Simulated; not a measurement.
# Phonon calculation of Li (part 1 of 2)

Li (Fm-3m, 1 atom in the cell), computed with DFT, r2SCAN, plane waves, PAW, no spin polarisation.

The structure derives from an entry of the Crystallography Open Database. It belongs to a series of runs on one base structure; here: displacement of 0.002 Å, PAW files. Figures and captions count atoms from 1; the log counts them from 0 in places.

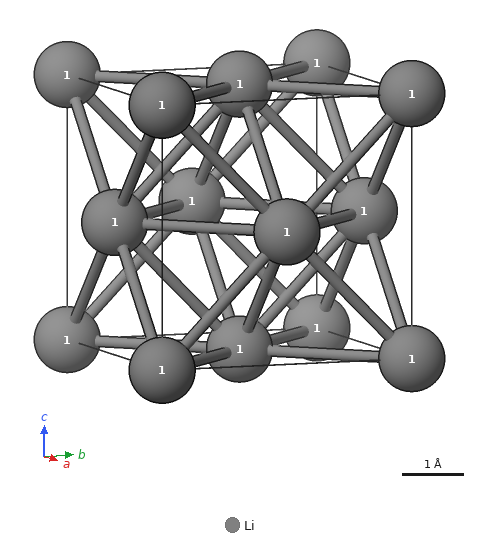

Figure 1. The structure (ball-and-stick view of the cell 4 times as large as that of the calculation, set on its symmetry axes, seen slightly off an axis; atoms are numbered from 1 in the order of the input).

The input
```yaml
crystal:
  lattice:
    - [0.0, 2.18887884643, 2.18887884643]
    - [2.18887884643, 0.0, 2.18887884643]
    - [2.18887884643, 2.18887884643, 0.0]
  atoms:
    - { symbol: Li, position: [0.0, 0.0, 0.0] }
kpoints:
  mp_grid: { grid: [20, 20, 20] }
scf:
  occupations: { method: fermi_dirac, width: 0.08 }
hamiltonian:
  xc: r2scan
  pseudopotentials: { kind: paw }
phonons:
  qmesh: [4, 4, 4]
  qpath:
    path:
      - [0.0, 0.0, 0.0]
      - [0.5, 0.0, 0.5]
      - [0.625, 0.25, 0.625]
      - [0.375, 0.375, 0.75]
      - [0.0, 0.0, 0.0]
      - [0.5, 0.5, 0.5]
      - [0.5, 0.25, 0.75]
      - [0.5, 0.0, 0.5]
    npoints: 6
  temperatures: { t_min: 0, t_max: 1000, t_step: 100 }
  amplitude: 0.002
```

Machine: 2 threads of Intel Xeon (Sapphire Rapids), 64 GiB of memory available, shared host.

Launched with:
```bash
dft run input.yaml --threads 2 --pin off --max-ram 10240MiB --backend cpu --events-out ev --progress --plain --runs-dir out
```

Output
```
Engine: dft, x86_64-unknown-linux-gnu
Pseudopotentials: kind: paw
Pseudopotential: Li, paw, valence charge 3, recommended cutoff 500 eV (meta_gga), Li.paw
Functional definition: r2SCAN
  parameter k0 = 0.174
  parameter k1 = 0.065
  parameter a1 = 4.9479
  exchange = r2scan_x(k0 = k0, k1 = k1, a1 = a1)
  correlation = r2scan_c
Crystal: 4 atoms, lattice volume = 83.899 Å³
Basis set: ecut = 500 eV, 2151 PW (Γ), FFT grids on a1, a2, −a1+2a2+a3, exchange–correlation on 120×200×200 points (125 copies of the dense FFT grid, shifted against one another)
Bands: 10, of which v1, the nominal top of the filled ones, is band 6 counted from 1 (5 counted from 0)
Symmetry: 16 space group operations
k-points: 531 of 2000
Non-local potential: Li, projectors of the file, l = 0: 3, l = 1: 2, l = 2: 1
PAW form: soft (Blöchl's): semilocal exchange-correlation on the pseudo side does not see the compensation charge
PAW one-centre angular grid: Li, 302 points (default); XC on 327 of its mesh's 2665 points in the sphere
Initial density: handed on by an earlier stage of this run
Initial wavefunctions: those handed on with the density
Functional: x = r2scan, c = r2scan; τ floored in thin density (d = 2e-4 eV/Å³)
SCF iter   1: F=—  HF=-820.560291 eV  |F-HF|=—  |Δ(HF+E_count)|=         —  Δρ=8.06e-8  dr2=1.43e-12  dr2_τ=9.58e-14  ethr=3.33e-12  ⟨swp⟩=5.2  Hψ=29838  notcnv=0
preconditioner: auto → none  [metal: Δε(μ)=0.044 eV  Ē_g=4.266 eV  σ=0.080 eV  W_gap=0.14  n_scr=8 (ndim 8)  ℏωp=8.1 eV  f_vac=0.000  D(μ)=1.75/eV (n_scr^D=8)]
SCF iter   2: F=-820.560291 eV  HF=-820.560291 eV  |F-HF|=6.82e-13  |Δ(HF+E_count)|=  2.96e-12  Δρ=3.64e-8  dr2=2.82e-13  dr2_τ=2.97e-14  ethr=1.00e-12  ⟨swp⟩=3.0  Hψ=13642  notcnv=0
SCF 1 converged in 2 iterations: F = -820.560291 eV  dr2 = 2.82e-13
  greatest PAW one-centre occupation: 0.999 electrons in one spin orbital (limit 2), on the Li atom at site 3 (counted from 0), in its partial waves of l = 0
iter 1 solved again at ethr=1.00e-12 eV; its pass at ethr=3.10e-3 eV (dr2=2.73e-13 eV) is discarded
SCF iter   1: F=—  HF=-820.560291 eV  |F-HF|=—  |Δ(HF+E_count)|=         —  Δρ=3.64e-8  dr2=2.82e-13  dr2_τ=2.97e-14  ethr=1.00e-12  ⟨swp⟩=1.0  Hψ=34086  notcnv=0
SCF iter   2: F=-820.560291 eV  HF=-820.560291 eV  |F-HF|=1.14e-13  |Δ(HF+E_count)|=  2.27e-13  Δρ=1.67e-8  dr2=5.80e-14  dr2_τ=7.09e-15  ethr=1.00e-12  ⟨swp⟩=2.4  Hψ=10949  notcnv=0
SCF 2 converged in 2 iterations: F = -820.560291 eV  dr2 = 5.80e-14
Symmetry: 2 space group operations
k-points: 531 of 2000 (time reversal used)
iter 1 solved again at ethr=3.28e-8 eV; its pass at ethr=3.10e-3 eV (dr2=3.93e-6 eV) is discarded
SCF iter   1: F=—  HF=-820.560289 eV  |F-HF|=—  |Δ(HF+E_count)|=         —  Δρ=2.79e-5  dr2=3.89e-6  dr2_τ=2.93e-8  ethr=3.28e-8  ⟨swp⟩=2.2  Hψ=37385  notcnv=0
SCF iter   2: F=—  HF=-820.560288 eV  |F-HF|=—  |Δ(HF+E_count)|=   5.04e-7  Δρ=6.44e-6  dr2=1.91e-7  dr2_τ=2.77e-9  ethr=3.24e-8  ⟨swp⟩=1.9  Hψ=6084  notcnv=0
SCF iter   3: F=—  HF=-820.560288 eV  |F-HF|=—  |Δ(HF+E_count)|=   2.13e-7  Δρ=1.43e-6  dr2=2.52e-9  dr2_τ=1.41e-10  ethr=1.59e-9  ⟨swp⟩=1.8  Hψ=5965  notcnv=0
SCF iter   4: F=—  HF=-820.560288 eV  |F-HF|=—  |Δ(HF+E_count)|=  2.52e-10  Δρ=5.71e-7  dr2=2.67e-10  dr2_τ=1.27e-11  ethr=2.10e-11  ⟨swp⟩=2.3  Hψ=7129  notcnv=0
SCF iter   5: F=—  HF=-820.560288 eV  |F-HF|=—  |Δ(HF+E_count)|=  8.22e-11  Δρ=1.11e-7  dr2=1.26e-11  dr2_τ=3.28e-13  ethr=2.23e-12  ⟨swp⟩=2.2  Hψ=7096  notcnv=0
SCF iter   6: F=-820.560288 eV  HF=-820.560288 eV  |F-HF|=0.00e0  |Δ(HF+E_count)|=  7.50e-12  Δρ=1.64e-8  dr2=1.80e-13  dr2_τ=6.41e-15  ethr=1.00e-12  ⟨swp⟩=4.1  Hψ=17625  notcnv=0
SCF 3 converged in 6 iterations: F = -820.560288 eV  dr2 = 1.80e-13
Symmetry: 1 space group operations
k-points: 1002 of 2000 (time reversal used)
iter 1 solved again at ethr=1.33e-8 eV; its pass at ethr=3.10e-3 eV (dr2=1.60e-6 eV) is discarded
SCF iter   1: F=—  HF=-820.560289 eV  |F-HF|=—  |Δ(HF+E_count)|=         —  Δρ=1.89e-5  dr2=1.58e-6  dr2_τ=2.66e-8  ethr=1.33e-8  ⟨swp⟩=2.0  Hψ=71375  notcnv=0
SCF iter   2: F=—  HF=-820.560289 eV  |F-HF|=—  |Δ(HF+E_count)|=   9.30e-9  Δρ=4.10e-6  dr2=5.07e-8  dr2_τ=1.09e-9  ethr=1.32e-8  ⟨swp⟩=2.0  Hψ=11865  notcnv=0
SCF iter   3: F=—  HF=-820.560289 eV  |F-HF|=—  |Δ(HF+E_count)|=   1.21e-8  Δρ=1.68e-6  dr2=3.28e-9  dr2_τ=8.57e-11  ethr=4.22e-10  ⟨swp⟩=1.8  Hψ=11339  notcnv=0
SCF iter   4: F=—  HF=-820.560289 eV  |F-HF|=—  |Δ(HF+E_count)|=  8.88e-11  Δρ=5.16e-7  dr2=3.14e-10  dr2_τ=6.23e-12  ethr=2.73e-11  ⟨swp⟩=2.1  Hψ=15360  notcnv=0
SCF iter   5: F=—  HF=-820.560289 eV  |F-HF|=—  |Δ(HF+E_count)|=  1.31e-11  Δρ=1.12e-7  dr2=2.24e-11  dr2_τ=2.70e-13  ethr=2.61e-12  ⟨swp⟩=2.1  Hψ=11936  notcnv=0
SCF iter   6: F=-820.560289 eV  HF=-820.560289 eV  |F-HF|=2.27e-13  |Δ(HF+E_count)|=  1.14e-12  Δρ=2.51e-8  dr2=5.19e-13  dr2_τ=1.47e-14  ethr=1.00e-12  ⟨swp⟩=4.1  Hψ=32515  notcnv=0
SCF 4 converged in 6 iterations: F = -820.560289 eV  dr2 = 5.19e-13
  greatest PAW one-centre occupation: 0.999 electrons in one spin orbital (limit 2), on the Li atom at site 1 (counted from 0), in its partial waves of l = 0
Basis set: ecut = 500 eV, 2135 PW (Γ), FFT grids on a1, a2, −2a1−2a2+a3, exchange–correlation on 120×160×240 points (125 copies of the dense FFT grid, shifted against one another)
Symmetry: 32 space group operations
k-points: 363 of 2000
SCF iter   1: F=—  HF=-820.560291 eV  |F-HF|=—  |Δ(HF+E_count)|=         —  Δρ=8.17e-8  dr2=1.50e-12  dr2_τ=1.08e-13  ethr=3.33e-12  ⟨swp⟩=4.8  Hψ=19999  notcnv=0
preconditioner: auto → none  [metal: Δε(μ)=0.044 eV  Ē_g=4.262 eV  σ=0.080 eV  W_gap=0.14  n_scr=8 (ndim 8)  ℏωp=8.1 eV  f_vac=0.000  D(μ)=1.75/eV (n_scr^D=8)]
SCF iter   2: F=-820.560291 eV  HF=-820.560291 eV  |F-HF|=4.55e-13  |Δ(HF+E_count)|=  2.84e-12  Δρ=3.68e-8  dr2=2.95e-13  dr2_τ=2.89e-14  ethr=1.00e-12  ⟨swp⟩=3.0  Hψ=9333  notcnv=0
SCF 5 converged in 2 iterations: F = -820.560291 eV  dr2 = 2.95e-13
Symmetry: 4 space group operations
k-points: 363 of 2000 (time reversal used)
iter 1 solved again at ethr=1.14e-8 eV; its pass at ethr=3.10e-3 eV (dr2=1.37e-6 eV) is discarded
SCF iter   1: F=—  HF=-820.560288 eV  |F-HF|=—  |Δ(HF+E_count)|=         —  Δρ=1.99e-5  dr2=1.34e-6  dr2_τ=2.70e-8  ethr=1.14e-8  ⟨swp⟩=2.0  Hψ=25448  notcnv=0
SCF iter   2: F=—  HF=-820.560288 eV  |F-HF|=—  |Δ(HF+E_count)|=   8.10e-8  Δρ=2.50e-6  dr2=1.10e-8  dr2_τ=1.23e-9  ethr=1.12e-8  ⟨swp⟩=1.9  Hψ=4188  notcnv=0
SCF iter   3: F=—  HF=-820.560288 eV  |F-HF|=—  |Δ(HF+E_count)|=   2.49e-9  Δρ=8.44e-7  dr2=4.56e-10  dr2_τ=4.86e-11  ethr=9.17e-11  ⟨swp⟩=2.3  Hψ=4777  notcnv=0
SCF iter   4: F=—  HF=-820.560288 eV  |F-HF|=—  |Δ(HF+E_count)|=  1.19e-10  Δρ=1.79e-7  dr2=7.11e-11  dr2_τ=6.75e-13  ethr=3.80e-12  ⟨swp⟩=2.9  Hψ=5972  notcnv=0
SCF iter   5: F=—  HF=-820.560288 eV  |F-HF|=—  |Δ(HF+E_count)|=  9.32e-12  Δρ=5.49e-8  dr2=1.23e-11  dr2_τ=8.28e-14  ethr=1.00e-12  ⟨swp⟩=1.5  Hψ=4039  notcnv=0
SCF iter   6: F=-820.560288 eV  HF=-820.560288 eV  |F-HF|=1.25e-12  |Δ(HF+E_count)|=  1.14e-13  Δρ=2.99e-8  dr2=2.60e-12  dr2_τ=2.93e-14  ethr=1.00e-12  ⟨swp⟩=3.9  Hψ=10473  notcnv=0
SCF 6 converged in 6 iterations: F = -820.560288 eV  dr2 = 2.60e-12
  greatest PAW one-centre occupation: 0.999 electrons in one spin orbital (limit 2), on the Li atom at site 2 (counted from 0), in its partial waves of l = 0
k-points: 561 of 2000 (time reversal used)
iter 1 solved again at ethr=2.68e-8 eV; its pass at ethr=3.10e-3 eV (dr2=3.21e-6 eV) is discarded
SCF iter   1: F=—  HF=-820.560289 eV  |F-HF|=—  |Δ(HF+E_count)|=         —  Δρ=2.16e-5  dr2=3.19e-6  dr2_τ=2.74e-8  ethr=2.68e-8  ⟨swp⟩=2.1  Hψ=38818  notcnv=0
SCF iter   2: F=—  HF=-820.560289 eV  |F-HF|=—  |Δ(HF+E_count)|=   6.13e-8  Δρ=1.31e-5  dr2=1.19e-6  dr2_τ=2.89e-9  ethr=2.66e-8  ⟨swp⟩=1.8  Hψ=6330  notcnv=0
SCF iter   3: F=—  HF=-820.560289 eV  |F-HF|=—  |Δ(HF+E_count)|=   2.12e-7  Δρ=2.18e-6  dr2=6.97e-9  dr2_τ=1.45e-10  ethr=9.96e-9  ⟨swp⟩=1.6  Hψ=6072  notcnv=0
SCF iter   4: F=—  HF=-820.560289 eV  |F-HF|=—  |Δ(HF+E_count)|=  2.50e-10  Δρ=7.13e-7  dr2=2.95e-9  dr2_τ=2.45e-11  ethr=5.81e-11  ⟨swp⟩=2.8  Hψ=9468  notcnv=0
SCF iter   5: F=—  HF=-820.560289 eV  |F-HF|=—  |Δ(HF+E_count)|=  5.73e-11  Δρ=2.79e-7  dr2=2.98e-10  dr2_τ=2.45e-13  ethr=2.46e-11  ⟨swp⟩=1.2  Hψ=5875  notcnv=0
SCF iter   6: F=—  HF=-820.560289 eV  |F-HF|=—  |Δ(HF+E_count)|=  1.35e-11  Δρ=5.67e-8  dr2=1.32e-11  dr2_τ=1.10e-14  ethr=2.48e-12  ⟨swp⟩=1.6  Hψ=6192  notcnv=0
SCF iter   7: F=-820.560289 eV  HF=-820.560289 eV  |F-HF|=1.02e-12  |Δ(HF+E_count)|=  2.16e-12  Δρ=1.36e-8  dr2=9.00e-13  dr2_τ=5.90e-15  ethr=1.00e-12  ⟨swp⟩=4.0  Hψ=16191  notcnv=0
SCF 7 converged in 7 iterations: F = -820.560289 eV  dr2 = 9.00e-13
Basis set: ecut = 500 eV, 2161 PW (Γ), FFT grids on a1, a2, −a1−a2+a3, exchange–correlation on 120×120×375 points (125 copies of the dense FFT grid, shifted against one another)
Symmetry: 48 space group operations
k-points: 198 of 2000
SCF iter   1: F=—  HF=-820.560291 eV  |F-HF|=—  |Δ(HF+E_count)|=         —  Δρ=8.09e-8  dr2=1.45e-12  dr2_τ=9.88e-14  ethr=3.33e-12  ⟨swp⟩=5.3  Hψ=11206  notcnv=0
preconditioner: auto → none  [metal: Δε(μ)=0.044 eV  Ē_g=4.377 eV  σ=0.080 eV  W_gap=0.14  n_scr=6 (ndim 8)  ℏωp=8.1 eV  f_vac=0.000  D(μ)=1.75/eV (n_scr^D=6)]
SCF iter   2: F=-820.560291 eV  HF=-820.560291 eV  |F-HF|=4.55e-13  |Δ(HF+E_count)|=  3.64e-12  Δρ=3.65e-8  dr2=2.86e-13  dr2_τ=3.00e-14  ethr=1.00e-12  ⟨swp⟩=2.9  Hψ=4988  notcnv=0
SCF 8 converged in 2 iterations: F = -820.560291 eV  dr2 = 2.86e-13
iter 1 solved again at ethr=6.11e-8 eV; its pass at ethr=3.10e-3 eV (dr2=7.33e-6 eV) is discarded
SCF iter   1: F=—  HF=-820.560290 eV  |F-HF|=—  |Δ(HF+E_count)|=         —  Δρ=2.31e-5  dr2=7.28e-6  dr2_τ=1.49e-8  ethr=6.11e-8  ⟨swp⟩=2.1  Hψ=37941  notcnv=0
SCF iter   2: F=—  HF=-820.560298 eV  |F-HF|=—  |Δ(HF+E_count)|=   7.22e-6  Δρ=6.32e-5  dr2=7.67e-5  dr2_τ=2.06e-8  ethr=6.06e-8  ⟨swp⟩=1.6  Hψ=5781  notcnv=0  recentre
SCF iter   3: F=—  HF=-820.560290 eV  |F-HF|=—  |Δ(HF+E_count)|=   7.66e-6  Δρ=4.02e-6  dr2=1.05e-7  dr2_τ=5.34e-10  ethr=6.06e-8  ⟨swp⟩=1.3  Hψ=5498  notcnv=0
SCF iter   4: F=—  HF=-820.560290 eV  |F-HF|=—  |Δ(HF+E_count)|=   1.63e-7  Δρ=1.35e-6  dr2=1.98e-9  dr2_τ=5.74e-11  ethr=8.75e-10  ⟨swp⟩=1.2  Hψ=5390  notcnv=0
SCF iter   5: F=—  HF=-820.560290 eV  |F-HF|=—  |Δ(HF+E_count)|=  3.22e-10  Δρ=4.15e-7  dr2=2.13e-9  dr2_τ=6.70e-12  ethr=1.65e-11  ⟨swp⟩=1.9  Hψ=6427  notcnv=0
SCF iter   6: F=—  HF=-820.560290 eV  |F-HF|=—  |Δ(HF+E_count)|=  3.67e-10  Δρ=5.36e-7  dr2=5.10e-9  dr2_τ=2.63e-12  ethr=1.65e-11  ⟨swp⟩=1.1  Hψ=5367  notcnv=0  recentre
SCF iter   7: F=—  HF=-820.560290 eV  |F-HF|=—  |Δ(HF+E_count)|=  4.36e-10  Δρ=2.04e-7  dr2=4.57e-10  dr2_τ=2.93e-13  ethr=1.65e-11  ⟨swp⟩=1.0  Hψ=5318  notcnv=0
SCF iter   8: F=—  HF=-820.560290 eV  |F-HF|=—  |Δ(HF+E_count)|=  4.47e-11  Δρ=4.99e-8  dr2=1.53e-11  dr2_τ=6.24e-14  ethr=3.81e-12  ⟨swp⟩=1.0  Hψ=5310  notcnv=0
SCF iter   9: F=-820.560290 eV  HF=-820.560290 eV  |F-HF|=5.68e-13  |Δ(HF+E_count)|=  1.93e-12  Δρ=1.56e-8  dr2=1.02e-12  dr2_τ=7.75e-16  ethr=1.00e-12  ⟨swp⟩=3.8  Hψ=15339  notcnv=0
SCF 9 converged in 9 iterations: F = -820.560290 eV  dr2 = 1.02e-12
Basis set: ecut = 500 eV, 2111 PW (Γ), FFT grids on a1, a2, −2a1+2a2+a3, exchange–correlation on 120×120×320 points (125 copies of the dense FFT grid, shifted against one another)
Symmetry: 64 space group operations
SCF iter   1: F=—  HF=-820.560291 eV  |F-HF|=—  |Δ(HF+E_count)|=         —  Δρ=8.19e-8  dr2=1.51e-12  dr2_τ=1.09e-13  ethr=3.33e-12  ⟨swp⟩=4.9  Hψ=11028  notcnv=0
preconditioner: auto → none  [metal: Δε(μ)=0.044 eV  Ē_g=4.308 eV  σ=0.080 eV  W_gap=0.14  n_scr=4 (ndim 8)  ℏωp=8.1 eV  f_vac=0.000  D(μ)=1.75/eV (n_scr^D=4)]
SCF iter   2: F=-820.560291 eV  HF=-820.560291 eV  |F-HF|=6.82e-13  |Δ(HF+E_count)|=  3.41e-12  Δρ=3.69e-8  dr2=2.97e-13  dr2_τ=2.89e-14  ethr=1.00e-12  ⟨swp⟩=3.0  Hψ=5058  notcnv=0
SCF 10 converged in 2 iterations: F = -820.560291 eV  dr2 = 2.97e-13
iter 1 solved again at ethr=4.60e-8 eV; its pass at ethr=3.10e-3 eV (dr2=5.52e-6 eV) is discarded
```

Cost: the r2SCAN phonon run behind this took 4.1 min of wall time on 2 threads of Intel Xeon Platinum 8488C (Sapphire Rapids). The machine was shared, so the time is rough. The program was a development build.
